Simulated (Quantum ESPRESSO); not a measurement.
## MnAs: spin-resolved density of states

Where do the states of the two spins of MnAs lie?

Program: Quantum ESPRESSO 7.5. Level of theory: PBE; plane waves with GBRV 1.5 PBE potentials, no spin-orbit coupling. Results are calculated unless marked as measured.

The database entry behind the starting cell differs from later determinations by our own check (0.1 to 0.3 % short, probably kX units), so it need not match the best structure at ambient conditions.

## 1. Starting point

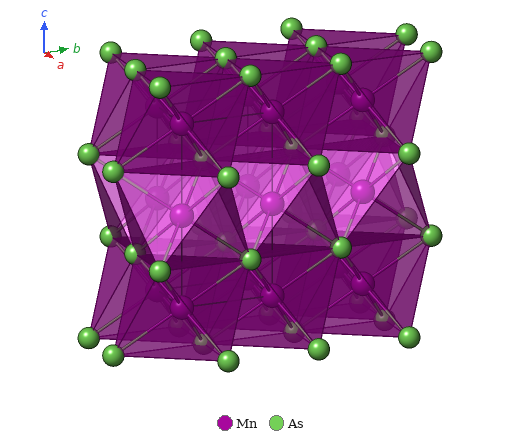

The cell as given, slightly off an axis (manganese purple, arsenic green). 1×2×1 cells are drawn. Some periodic images of atoms are drawn too.

The cell comes from the Crystallography Open Database.

## 2. The magnetic state

This state came out lowest in a comparison of starts that is told elsewhere.

Input file pw.in:

```
&CONTROL
  calculation = 'scf'
  prefix = 'pwscf'
  outdir = './tmp'
  pseudo_dir = './pseudo'
  disk_io = 'low'
/
&SYSTEM
  ibrav = 0
  celldm(1) = 8
  nat = 4
  ntyp = 2
  ecutwfc = 40
  ecutrho = 280
  nbnd = 36
  occupations = 'smearing'
  smearing = 'fd'
  degauss = 0.00367493
  nspin = 2
  starting_magnetization(1) = 0.2333
  starting_magnetization(2) = 0
/
&ELECTRONS
  conv_thr = 8d-09
  electron_maxstep = 150
  mixing_beta = 0.3
/
ATOMIC_SPECIES
Mn     54.9380 mn_pbe_v1.5.uspp.F.UPF
As     74.9216 as_pbe_v1.uspp.F.UPF
CELL_PARAMETERS alat
   0.8763604902952    0.0000000000000    0.0000000000000
  -0.4381802451476    0.7589504474591    0.0000000000000
   0.0000000000000    0.0000000000000    1.3443039219057
ATOMIC_POSITIONS crystal
Mn      0.0000000000    0.0000000000    0.0000000000
Mn      0.0000000000    0.0000000000    0.5000000000
As      0.3333333333    0.6666666667    0.2500000000
As      0.6666666667    0.3333333333    0.7500000000
K_POINTS automatic
8 8 8 0 0 0
```

On the command line:

```
$ OMP_NUM_THREADS=1 mpirun -n 2 pw.x -nk 2 -in pw.in > pw.out
```

The program printed:

```text
Program PWSCF v.7.5 starts

     Message from routine setup:
     using ibrav=0 with symmetry is DISCOURAGED, use correct ibrav instead

     K-points division:     npool     =       2
     Subspace diagonalization in iterative solution of the eigenvalue problem:

     bravais-lattice index     =            0
     lattice parameter (alat)  =       8.0000  a.u.
     unit-cell volume          =     457.7872 (a.u.)^3
     number of atoms/cell      =            4
     number of atomic types    =            2
     number of electrons       =        40.00
     number of Kohn-Sham states=           36
     kinetic-energy cutoff     =      40.0000  Ry
     charge density cutoff     =     280.0000  Ry
     scf convergence threshold =      8.0E-09
     mixing beta               =       0.3000
     number of iterations used =            8  plain     mixing
     Exchange-correlation= SLA  PW   PBE  PBE
                           (   1   4   3   4   0   0   0)

     celldm(1)=   8.000000  celldm(2)=   0.000000  celldm(3)=   0.000000
     celldm(4)=   0.000000  celldm(5)=   0.000000  celldm(6)=   0.000000

     crystal axes: (cart. coord. in units of alat)
               a(1) = (   0.876360   0.000000   0.000000 )
               a(2) = (  -0.438180   0.758950   0.000000 )
               a(3) = (   0.000000   0.000000   1.344304 )

     reciprocal axes: (cart. coord. in units 2 pi/alat)
               b(1) = (  1.141083  0.658805 -0.000000 )
               b(2) = (  0.000000  1.317609  0.000000 )
               b(3) = (  0.000000 -0.000000  0.743879 )

     PseudoPot. # 1 for Mn read from file:
     mn_pbe_v1.5.uspp.F.UPF
     Pseudo is Ultrasoft + core correction, Zval = 15.0

     PseudoPot. # 2 for As read from file:
     as_pbe_v1.uspp.F.UPF
     Pseudo is Ultrasoft + core correction, Zval =  5.0

     atomic species   valence    mass     pseudopotential
     Mn               15.00    54.93800     Mn( 1.00)
     As                5.00    74.92160     As( 1.00)

     Starting magnetic structure
     atomic species   magnetization
     Mn              0.233
     As              0.000

     24 Sym. Ops., with inversion, found (12 have fractional translation)

   Cartesian axes

     site n.     atom                  positions (alat units)
         1        Mn     tau(   1) = (   0.0000000   0.0000000   0.0000000  )
         2        Mn     tau(   2) = (   0.0000000   0.0000000   0.6721520  )
         3        As     tau(   3) = (  -0.0000000   0.5059670   0.3360760  )
         4        As     tau(   4) = (   0.4381802   0.2529835   1.0082279  )

     number of k points=    50  Fermi-Dirac smearing, width (Ry)=  0.0037
                       cart. coord. in units 2pi/alat
        k(    1) = (   0.0000000   0.0000000   0.0000000), wk =   0.0019531
        k(    2) = (   0.0000000   0.0000000   0.0929849), wk =   0.0039062
        k(    3) = (   0.0000000   0.0000000   0.1859699), wk =   0.0039062
        k(    4) = (   0.0000000   0.0000000   0.2789548), wk =   0.0039062
        k(    5) = (   0.0000000   0.0000000  -0.3719397), wk =   0.0019531
        [... 45 further k-points ...]

     Dense  grid:    36183 G-vectors     FFT dimensions: (  40,  40,  60)

     Smooth grid:    15685 G-vectors     FFT dimensions: (  30,  30,  48)

     Check: negative core charge=   -0.000025
     Generating pointlists ...
     new r_m :   0.2506 (alat units)  2.0045 (a.u.) for type    1
     new r_m :   0.2506 (alat units)  2.0045 (a.u.) for type    2

     Initial potential from superposition of free atoms

     starting charge      38.9993, renormalised to      40.0000
     Starting wfcs are   34 randomized atomic wfcs +    2 random wfcs

     Self-consistent Calculation

     iteration #  1     ecut=    40.00 Ry     beta= 0.30
     Davidson diagonalization with overlap
     ethr =  1.00E-02,  avg # of iterations =  5.1

     total energy              =    -502.16137770 Ry
     estimated scf accuracy    <       2.84509907 Ry

     total magnetization       =     6.00 Bohr mag/cell
     absolute magnetization    =     6.22 Bohr mag/cell

     iteration #  2     ecut=    40.00 Ry     beta= 0.30
     Davidson diagonalization with overlap
     ethr =  7.11E-03,  avg # of iterations =  2.1

     total energy              =    -502.66279663 Ry
     estimated scf accuracy    <       2.56759726 Ry

     total magnetization       =     4.89 Bohr mag/cell
     absolute magnetization    =     5.62 Bohr mag/cell

     [... further iterations left out ...]

     iteration # 11     ecut=    40.00 Ry     beta= 0.30
     Davidson diagonalization with overlap
     ethr =  2.51E-09,  avg # of iterations =  5.0

     total energy              =    -503.02550476 Ry
     estimated scf accuracy    <       0.00000005 Ry

     total magnetization       =     6.28 Bohr mag/cell
     absolute magnetization    =     7.07 Bohr mag/cell

     iteration # 12     ecut=    40.00 Ry     beta= 0.30
     Davidson diagonalization with overlap
     ethr =  1.15E-10,  avg # of iterations =  3.8

     Magnetic moment per site  (integrated on atomic sphere of radius R)
     atom   1 (R=0.251)  charge= 13.3562  magn=  3.1675
     atom   2 (R=0.251)  charge= 13.3562  magn=  3.1675
     atom   3 (R=0.251)  charge=  2.9982  magn= -0.1307
     atom   4 (R=0.251)  charge=  2.9982  magn= -0.1307

     End of self-consistent calculation

     Number of k-points >= 100: set verbosity='high' to print the bands.

     the Fermi energy is    11.2766 ev

!    total energy              =    -503.02550483 Ry
     estimated scf accuracy    <          4.4E-09 Ry
     smearing contrib. (-TS)   =      -0.00168930 Ry
     internal energy E=F+TS    =    -503.02381553 Ry

     The total energy is F=E-TS. E is the sum of the following terms:
     one-electron contribution =    -273.69872842 Ry
     hartree contribution      =     152.63980676 Ry
     xc contribution           =    -116.47953186 Ry
     ewald contribution        =    -265.48536201 Ry

     total magnetization       =     6.28 Bohr mag/cell
     absolute magnetization    =     7.07 Bohr mag/cell

     convergence has been achieved in  12 iterations

=------------------------------------------------------------------------------=
   JOB DONE.
=------------------------------------------------------------------------------=
```

Run time: 2.2 min. Hardware: 2 MPI ranks of Arm Neoverse N1, shared host; peak memory 0.35 GiB; 4.3 min of CPU time.

Spin moment in the atom's sphere by atom:

| atom | spin moment in the atom's sphere (μB) |
| --- | --- |
| Mn1 | 3.17 |
| Mn2 | 3.17 |
| As3 | -0.13 |
| As4 | -0.13 |

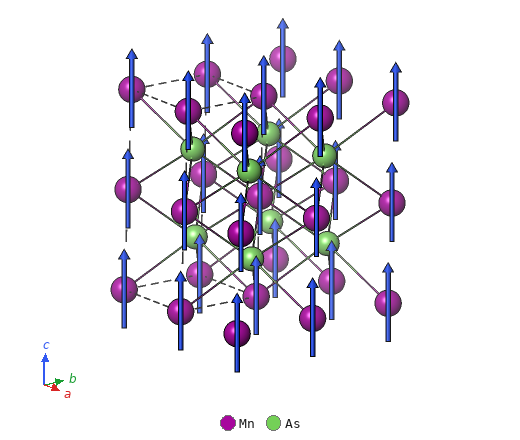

Spin moment in the atom's sphere as arrows, the longest 3.17 μB. Up and down stand for the sign. Arrows give size and sign along the axis of quantisation, drawn up and down the page. Bonds to atoms that aren't drawn are left out. 2×2×1 cells are drawn. Some periodic images of atoms are drawn too.

Read from the output:

| Property | Result |
| --- | --- |
| smearing term TS | 0.02298 eV |
| magnetization | 6.278 μB |
| absolute magnetization | 7.073 μB |
| final state | ferromagnetic |

## 3. Post-processing

Input file projwfc.in:

```
&PROJWFC
  prefix = 'pwscf'
  outdir = './tmp'
  filpdos = 'pdos'
  ngauss = 0
  degauss = 0.01
  DeltaE = 0.05
  Emin = 2.28
  Emax = 16.28
/
```

On the command line:

```
$ OMP_NUM_THREADS=1 mpirun -n 2 projwfc.x -nk 2 -in projwfc.in > projwfc.out
```

The program printed:

```text
[banner, memory and clock lines left out]
Program PROJWFC v.7.5 starts

     [... lines left out ...]
     IMPORTANT: XC functional enforced from input :
     Exchange-correlation= PBE
                           (   1   4   3   4   0   0   0)
     Any further DFT definition will be discarded
     Please, verify this is what you really want

     G-vector sticks info

     Check: negative core charge=   -0.000025

     Gaussian broadening (read from input): ngauss,degauss=   0    0.010000

     Calling projwave ....

  Problem Sizes
  natomwfc =           34
  nbnd     =           36
  nkstot   =          100
  npwx     =         1972
  nkb      =           72

     Atomic states used for projection
     (read from pseudopotential files):

     state #   1: atom   1 (Mn ), wfc  1 (l=0 m= 1)
     state #   2: atom   1 (Mn ), wfc  2 (l=1 m= 1)
     state #   3: atom   1 (Mn ), wfc  2 (l=1 m= 2)
     state #   4: atom   1 (Mn ), wfc  2 (l=1 m= 3)
     state #   5: atom   1 (Mn ), wfc  3 (l=0 m= 1)
     state #   6: atom   1 (Mn ), wfc  4 (l=2 m= 1)
     state #   7: atom   1 (Mn ), wfc  4 (l=2 m= 2)
     state #   8: atom   1 (Mn ), wfc  4 (l=2 m= 3)
     state #   9: atom   1 (Mn ), wfc  4 (l=2 m= 4)
     state #  10: atom   1 (Mn ), wfc  4 (l=2 m= 5)
     state #  11: atom   1 (Mn ), wfc  5 (l=1 m= 1)
     state #  12: atom   1 (Mn ), wfc  5 (l=1 m= 2)
     state #  13: atom   1 (Mn ), wfc  5 (l=1 m= 3)
     state #  14: atom   2 (Mn ), wfc  1 (l=0 m= 1)
     state #  15: atom   2 (Mn ), wfc  2 (l=1 m= 1)
     state #  16: atom   2 (Mn ), wfc  2 (l=1 m= 2)
     state #  17: atom   2 (Mn ), wfc  2 (l=1 m= 3)
     state #  18: atom   2 (Mn ), wfc  3 (l=0 m= 1)
     state #  19: atom   2 (Mn ), wfc  4 (l=2 m= 1)
     state #  20: atom   2 (Mn ), wfc  4 (l=2 m= 2)
     state #  21: atom   2 (Mn ), wfc  4 (l=2 m= 3)
     state #  22: atom   2 (Mn ), wfc  4 (l=2 m= 4)
     state #  23: atom   2 (Mn ), wfc  4 (l=2 m= 5)
     state #  24: atom   2 (Mn ), wfc  5 (l=1 m= 1)
     state #  25: atom   2 (Mn ), wfc  5 (l=1 m= 2)
     state #  26: atom   2 (Mn ), wfc  5 (l=1 m= 3)
     state #  27: atom   3 (As ), wfc  1 (l=0 m= 1)
     state #  28: atom   3 (As ), wfc  2 (l=1 m= 1)
     state #  29: atom   3 (As ), wfc  2 (l=1 m= 2)
     state #  30: atom   3 (As ), wfc  2 (l=1 m= 3)
     state #  31: atom   4 (As ), wfc  1 (l=0 m= 1)
     state #  32: atom   4 (As ), wfc  2 (l=1 m= 1)
     state #  33: atom   4 (As ), wfc  2 (l=1 m= 2)
     state #  34: atom   4 (As ), wfc  2 (l=1 m= 3)

 [... projections of the bands left out ...]

Lowdin Charges:

     Atom #   1: total charge =  15.4487, s =  2.4433, p =  7.3247, d =  5.6807,
                 spin up      =   9.4344, s =  1.2488,
                 spin up      =   9.4344, p =  3.6782, pz=  1.2320, px=  1.2231, py=  1.2231,
                 spin up      =   9.4344, d =  4.5075, dz2=  0.9440, dxz=  0.8609, dyz=  0.8609, dx2-y2=  0.9209, dxy=  0.9209,
                 spin down    =   6.0143, s =  1.1946,
                 spin down    =   6.0143, p =  3.6465, pz=  1.2363, px=  1.2051, py=  1.2051,
                 spin down    =   6.0143, d =  1.1732, dz2=  0.3178, dxz=  0.2384, dyz=  0.2384, dx2-y2=  0.1893, dxy=  0.1893,
                 polarization =   3.4201, s =  0.0542, p =  0.0316, d =  3.3343,
     Atom #   2: total charge =  15.4487, s =  2.4433, p =  7.3247, d =  5.6807,
                 spin up      =   9.4344, s =  1.2488,
                 spin up      =   9.4344, p =  3.6782, pz=  1.2320, px=  1.2231, py=  1.2231,
                 spin up      =   9.4344, d =  4.5075, dz2=  0.9440, dxz=  0.8609, dyz=  0.8609, dx2-y2=  0.9209, dxy=  0.9209,
                 spin down    =   6.0143, s =  1.1946,
                 spin down    =   6.0143, p =  3.6465, pz=  1.2363, px=  1.2051, py=  1.2051,
                 spin down    =   6.0143, d =  1.1732, dz2=  0.3178, dxz=  0.2384, dyz=  0.2384, dx2-y2=  0.1893, dxy=  0.1893,
                 polarization =   3.4201, s =  0.0542, p =  0.0316, d =  3.3343,
     Atom #   3: total charge =   4.4940, s =  1.3380, p =  3.1560, d =  0.0000,
                 spin up      =   2.1116, s =  0.6768,
                 spin up      =   2.1116, p =  1.4347, pz=  0.4779, px=  0.4784, py=  0.4784,
                 spin up      =   2.1116, d =  0.0000, dz2=  0.0000, dxz=  0.0000, dyz=  0.0000, dx2-y2=  0.0000, dxy=  0.0000,
                 spin down    =   2.3824, s =  0.6612,
                 spin down    =   2.3824, p =  1.7212, pz=  0.5764, px=  0.5724, py=  0.5724,
                 spin down    =   2.3824, d =  0.0000, dz2=  0.0000, dxz=  0.0000, dyz=  0.0000, dx2-y2=  0.0000, dxy=  0.0000,
                 polarization =  -0.2709, s =  0.0156, p = -0.2865, d =  0.0000,
     Atom #   4: total charge =   4.4940, s =  1.3380, p =  3.1560, d =  0.0000,
                 spin up      =   2.1116, s =  0.6768,
                 spin up      =   2.1116, p =  1.4347, pz=  0.4779, px=  0.4784, py=  0.4784,
                 spin up      =   2.1116, d =  0.0000, dz2=  0.0000, dxz=  0.0000, dyz=  0.0000, dx2-y2=  0.0000, dxy=  0.0000,
                 spin down    =   2.3824, s =  0.6612,
                 spin down    =   2.3824, p =  1.7212, pz=  0.5764, px=  0.5724, py=  0.5724,
                 spin down    =   2.3824, d =  0.0000, dz2=  0.0000, dxz=  0.0000, dyz=  0.0000, dx2-y2=  0.0000, dxy=  0.0000,
                 polarization =  -0.2709, s =  0.0156, p = -0.2865, d =  0.0000,
     Spilling Parameter:   0.0029
```

It took 3.8 s on 2 MPI ranks; peak memory 0.12 GiB.

The density of states has structure finer than the step of the table below, so its rows give means over 1 eV, whole bins alone (the curve runs from -9.00 to 5.05 eV). Peaks (eV: height): up -5.5: 1.52, -3.4: 4.85, -2.2: 5.33, 4.9: 1.37; down -4.3: 1.37, -2.7: 2.95, 0.9: 5.95; Mn1 d up -3.5: 1.56, -2.2: 2.54; Mn1 d down -2.2: 0.557, 0.9: 2.72; As3 p up -5.5: 0.391, -3.5: 0.604, 0.1: 0.266, 1.9: 0.412.

Gaussian broadening of 0.136 eV on the SCF mesh. The density of states by energy, zero at the Fermi level; means over each step; values in states/eV/cell:

| energy (eV) | up | down | Mn1 d up | Mn1 d down | As3 p up | As3 p down |
| --- | --- | --- | --- | --- | --- | --- |
| -8 | 0 | 0 | 0 | 0 | 0 | 0 |
| -7 | 0.00234 | 0 | 1.9e-4 | 0 | 6.9e-4 | 0 |
| -6 | 0.748 | 0.331 | 0.0658 | 0.0131 | 0.199 | 0.103 |
| -5 | 1.14 | 1.03 | 0.171 | 0.0496 | 0.266 | 0.314 |
| -4 | 2.70 | 0.849 | 0.803 | 0.0612 | 0.408 | 0.250 |
| -3 | 2.98 | 1.91 | 1.17 | 0.260 | 0.211 | 0.531 |
| -2 | 3.55 | 1.68 | 1.63 | 0.332 | 0.0755 | 0.421 |
| -1 | 1.50 | 0.524 | 0.492 | 0.194 | 0.155 | 0.0474 |
| 0 | 1.09 | 1.49 | 0.235 | 0.669 | 0.195 | 0.0262 |
| 1 | 1.05 | 4.12 | 0.157 | 1.86 | 0.258 | 0.0880 |
| 2 | 1.04 | 2.02 | 0.129 | 0.769 | 0.312 | 0.131 |
| 3 | 0.259 | 1.63 | 0.0261 | 0.449 | 0.0726 | 0.239 |
| 4 | 0.275 | 0.479 | 0.00416 | 0.0976 | 0.0135 | 0.0912 |

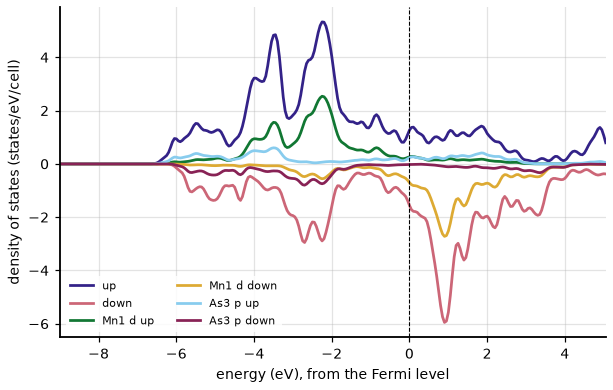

Density of states, plotted against energy. Down spins are drawn negative.

## 4. Summary of results

```json
{
  "state": "ferromagnetic",
  "largest moment in a sphere": "3.17 μB"
}
```

Distinct peaks of the density of states (up) stand at -5.50, -3.45, -2.25 and 4.90 eV; the one at -2.25 eV is strongest. These are Kohn–Sham states without spin–orbit coupling, on the mesh of the self-consistent run.

[Logs and program files are shortened in this print: banners, set-up blocks, solver, clock and traceback lines can be left out without a mark of their own.]

[Logs are printed without paths, hosts, clocks, repeated set-up lines and the standing remarks that a program may print on its own settings, such as how far it seeks lower states.]

[Hosts, paths, dates, database ids (printed as entryN), source tags and the programs' standing remarks are cut or masked in the printed files.]

[Where a cell is said to come from a database of computed structures, the database is the Materials Project.]
